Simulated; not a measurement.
**Run report: LiBr, single-point calculation**

The run: single-point calculation of LiBr (Fm-3m, 2 atoms in the cell). Method and program: DFT, PBEsol, all-electron LAPW, scalar-relativistic; levels and slopes on a fine mesh, independent-particle optical spectra, no spin polarisation.

The structure derives from an entry of the Crystallography Open Database. Figures and captions count atoms from 1; the log counts them from 0 in places.

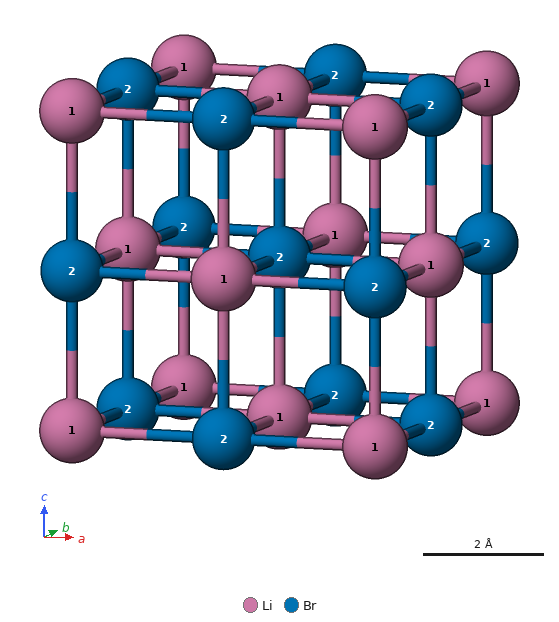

**Figure 1.** The structure as given in the input (ball-and-stick view of the cell 4 times as large as that of the calculation, set on its symmetry axes, seen slightly off an axis; atoms are numbered from 1 in the order of the input).

Summary:

```json
{"quantity": "outcome", "value": "converged"}
{"quantity": "space group (tolerance 0.01 Å)", "value": "Fm-3m (225)"}
{"quantity": "electrons in bands (core shells apart)", "value": "28"}
{"quantity": "free energy", "value": "−71084.5805 eV"}
{"quantity": "Fermi energy", "value": "3.938 eV"}
{"quantity": "gap on the k-point mesh", "value": "4.98 eV"}
{"quantity": "pressure", "value": "−0.04 GPa"}
{"quantity": "largest force (length of the vector)", "value": "under 0.001 eV/Å"}
{"quantity": "hardware", "value": "1 thread of Arm Neoverse V1, 24 GiB of memory available, shared host"}
{"quantity": "wall time", "value": "24 s"}
{"quantity": "peak memory", "value": "0.25 GiB"}
```

Input:
```yaml
crystal:
  lattice:
    - [0.0, 2.70612999039, 2.70612999039]
    - [2.70612999039, 0.0, 2.70612999039]
    - [2.70612999039, 2.70612999039, 0.0]
  atoms:
    - { symbol: Li, position: [0.0, 0.0, 0.0] }
    - { symbol: Br, position: [0.5, 0.5, 0.5] }
kpoints:
  mp_grid: { grid: [8, 8, 8] }
scf:
  occupations: { method: fixed }
hamiltonian:
  xc: pbesol
  pseudopotentials: { kind: all_electron, lapw: { basis_error: 0.001 } }
output:
  forces: true
  stress: true
  eigenvalues: true
  eigenstates:
    nscf_kmesh: { grid: [12, 12, 12] }
    de_dk: true
    e_range: [-9, 14.97821434624]
  optics:
    e_range: [0, 20]
    de: 0.2
    sigma: 0.15
    bands: { spectra_wanted_up_to: 20 }
    nscf_kmesh: { grid: [12, 12, 12] }
checkpoint:
  write: ck
  write_wavefunctions: false
```

Launched with:
```bash
dft run input.yaml --threads 1 --pin off --max-ram 3072MiB --backend cpu --events-out ev --progress --plain --runs-dir out
```

The program's output:
```
LAPW: plane waves up to 6.221 Å⁻¹, error target 1.0e-3 eV per atom; small_component_spin mean_spin; Li in spheres of 1.160 Å, 3 of its electrons in bands, Dirac shells []; Br in spheres of 1.546 Å, 25 of its electrons in bands, Dirac shells [] (how accurate: hamiltonian.pseudopotentials.lapw.basis_error, Limitations)
Engine: dft, aarch64-unknown-linux-gnu
Pseudopotentials: kind: all_electron
Pseudopotential: Li, LAPW, valence charge 3, lapw/all_electron/scalar/gaussian/Li, Koelling and Harmon's equation, gaussian nucleus
Pseudopotential: Br, LAPW, valence charge 25, lapw/all_electron/scalar/gaussian/Br, Koelling and Harmon's equation, gaussian nucleus
Functional definition: PBEsol
  exchange = pbesol_x
  correlation = pbesol_c
davidson cushion auto → on  (no smearing: the cushion is to keep the highest requested band from converging to the state above it; pin scf.eigensolver.cushion to override)
Crystal: 2 atoms, lattice volume = 39.635 Å³
Basis set: ecut = 147.46342013579078 eV, 169 PW (Γ), exchange–correlation at level 2
Bands: 18, of which v1, the nominal top of the filled ones, is band 14 counted from 1 (13 counted from 0)
Symmetry: 48 space group operations
Space group: Fm-3m (ITA 225), of the structure as read, at distance tolerance 3.4e-5 Å
k-points: 29 of 512
Non-local potential: Li, projectors of the file, none
Non-local potential: Br, projectors of the file, none
Initial density: superposition of atomic densities (chi_scale 0.1, normalization cell, long waves kept (reshape's long-wave potential 0.00 eV rms))
Initial wavefunctions: plane waves of lowest kinetic energy (no species holds an atomic orbital)
Functional: x = pbesol(κ = 0.804, μ = 0.12345679012345678), c = pbesol(β = 0.046)
iter 1 solved again at ethr=2.53e-4 eV; its pass at ethr=1.00e-1 eV (dr2=7.08e-2 eV) is discarded
SCF iter   1: F=—  HF=-71084.598298 eV  |F-HF|=—  |Δ(HF+E_count)|=         —  Δρ=1.08e-2  dr2=7.06e-2  ethr=2.53e-4  ⟨swp⟩=2.7  Hψ=3356  notcnv=0
preconditioner: auto → none  [insulator: Δε(μ)=5.102 eV  Ē_g=13.226 eV  n_scr=14 (ndim 8)  ℏωp=16.7 eV  f_vac=0.000  ε∞_Penn≈2.6]
SCF iter   2: F=—  HF=-71084.577379 eV  |F-HF|=—  |Δ(HF+E_count)|=   2.09e-2  Δρ=3.78e-3  dr2=7.89e-3  ethr=2.52e-4  ⟨swp⟩=2.0  Hψ=1566  notcnv=0
SCF iter   3: F=—  HF=-71084.580026 eV  |F-HF|=—  |Δ(HF+E_count)|=   2.65e-3  Δρ=1.33e-3  dr2=9.88e-4  ethr=2.82e-5  ⟨swp⟩=3.0  Hψ=1682  notcnv=0
iter 4 solved again at ethr=7.48e-8 eV; its pass at ethr=3.53e-6 eV (dr2=2.10e-5 eV) is discarded
SCF iter   4: F=—  HF=-71084.580460 eV  |F-HF|=—  |Δ(HF+E_count)|=         —  Δρ=2.07e-4  dr2=2.09e-5  ethr=7.48e-8  ⟨swp⟩=2.1  Hψ=2849  notcnv=0
the basis was enlarged: its passes take 46.6 KiB over the memory plan, 1 of 1 planned eigensolver slots
SCF iter   5: F=—  HF=-71084.580480 eV  |F-HF|=—  |Δ(HF+E_count)|=   1.97e-5  Δρ=2.76e-5  dr2=3.70e-7  ethr=7.47e-8  ⟨swp⟩=3.3  Hψ=1755  notcnv=0
SCF iter   6: F=—  HF=-71084.580481 eV  |F-HF|=—  |Δ(HF+E_count)|=   8.19e-7  Δρ=1.52e-6  dr2=5.69e-10  ethr=1.32e-9  ⟨swp⟩=3.8  Hψ=1800  notcnv=0
SCF iter   7: F=—  HF=-71084.580481 eV  |F-HF|=—  |Δ(HF+E_count)|=   2.24e-9  Δρ=3.32e-7  dr2=5.86e-11  ethr=3.31e-12 (applied; sched 2.03e-12)  ⟨swp⟩=4.0  Hψ=1888  notcnv=0  defer=1
SCF iter   8: F=-71084.580481 eV  HF=-71084.580481 eV  |F-HF|=7.28e-11  |Δ(HF+E_count)|=  2.33e-10  Δρ=3.03e-8  dr2=4.75e-13  ethr=2.81e-12 (applied; sched 1.00e-12)  ⟨swp⟩=2.6  Hψ=1589  notcnv=0
SCF 1 converged in 8 iterations: F = -71084.580481 eV  dr2 = 4.75e-13
```

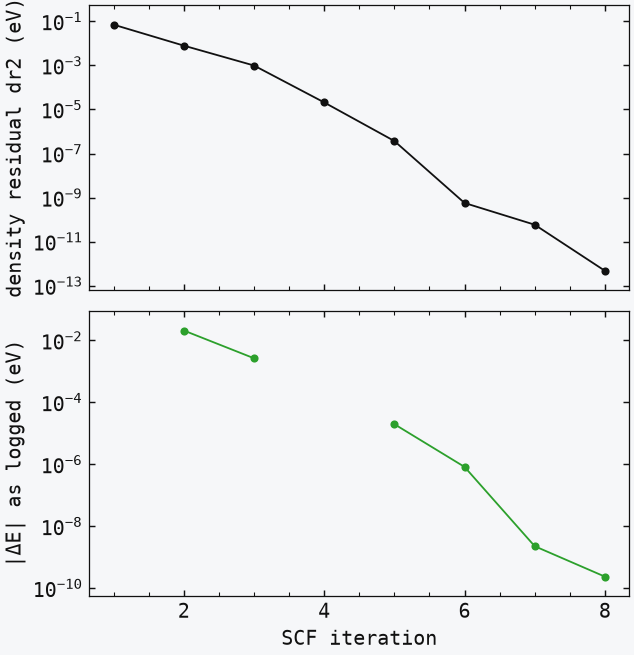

**Figure 2.** Convergence of the self-consistent field: density residual dr2 and size of the energy change against the SCF iteration. The residual falls at every step.

```
NSCF: frozen V_eff on 72 k-points
the basis was enlarged: its passes take 1.8 MiB over the memory plan, 1 of 1 planned eigensolver slots
NSCF: frozen V_eff on 1 k-points
NSCF: frozen V_eff on 72 k-points
SCF converged after 8 iterations
Free energy (F): -71084.580481 eV
Harris-Foulkes:  -71084.580481 eV  (|F-HF|=7.28e-11)
Internal energy: -71084.580481 eV  (E = F + TS)
E sigma→0 (E₀):  -71084.580481 eV
Fermi energy:    3.938498 eV
--- Per-component energies (eV) ---
  E_band       = -2053.174231
  E_kinetic    = 72856.651107
  E_xc         = -2514.137538
  E_electrostatic = -141427.094050  (all electrons and nuclei)
  E_smearing   = -0.000000  (= −TS)
  E_closure    = 0.000000  (closes the sum)
  E_atoms      = -71077.663901  (free atoms, spherical and without spin; not in F)
  Σ components = -71084.580481   (vs F -71084.580481, Δ=0.00e0)
  Basis errors (estimates in eV, not in F): energy 4.3e-4 per atom: plane waves 3.9e-4 (2.0e-4 summed), levels above the bands 0.0e0, relativity 2.0e-8, radial functions 3.3e-5, core shells 4.1e-15; eigenvalues (radial functions only) 1.0e-5; not estimated: angular momenta, meshes, grids; target (lapw.basis_error) 1.0e-3; muffin-tin radii Li 1.160 Å, Br 1.546 Å
--- Forces (eV/Å), atoms counted from 1 ---
  atom   1  Li    -0.00000000     0.00000000    -0.00000000
  atom   2  Br     0.00000000    -0.00000000    -0.00000000
  max |Σ_I F_I| component: 1.26e-30 eV/Å
--- Stress (GPa, compression-positive) ---
       -0.035657       0.000000       0.000000
        0.000000      -0.035657      -0.000000
        0.000000      -0.000000      -0.035657
  P = ⅓ Tr σ = -0.0357 GPa (-0.357 kbar)
--- Band table (eV; the first three rows and the last of 29) ---
  k-point 0: bands = ["-225.8421", "-161.4648", "-161.4648", "-161.4648", "-54.9946", "-54.9946", "-54.9924", "-54.9924", "-54.9924", "-39.7120", "-9.6961", "3.9385", "3.9385", "3.9385", "8.9192", "14.3801", "14.3801", "14.3801"]
  k-point 1: bands = ["-225.8421", "-161.4648", "-161.4648", "-161.4648", "-54.9946", "-54.9946", "-54.9924", "-54.9924", "-54.9924", "-39.7117", "-9.6248", "3.2967", "3.8913", "3.8913", "9.4637", "13.6373", "14.2476", "14.2476"]
  k-point 2: bands = ["-225.8421", "-161.4648", "-161.4648", "-161.4648", "-54.9946", "-54.9946", "-54.9924", "-54.9924", "-54.9924", "-39.7112", "-9.4431", "2.1107", "3.7844", "3.7844", "9.8848", "13.1125", "13.1125", "13.7507"]
  k-point 28: bands = ["-225.8421", "-161.4648", "-161.4648", "-161.4648", "-54.9946", "-54.9946", "-54.9924", "-54.9924", "-54.9922", "-39.7099", "-8.9431", "1.5768", "1.5768", "2.6866", "12.0521", "12.5153", "13.3937", "13.3937"]
--- Fermi surface from the table of eigenstates not read: on its mesh, or on one of the eight of every second point, the electrons fill whole bands (an insulator's do; a metal wants a denser output.eigenstates.nscf_kmesh) ---
```

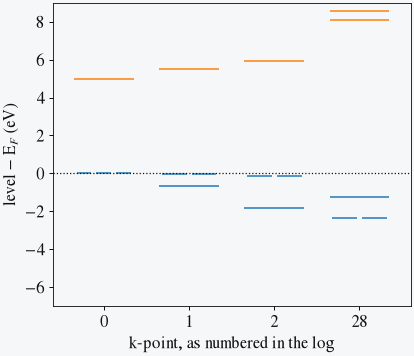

**Figure 3.** Kohn–Sham levels near the Fermi level (dotted) at the few k-points that the log prints; levels within 0.02 eV of each other stand side by side. Among these points the highest filled and lowest empty levels are 4.98 eV apart, which is the gap on the mesh.
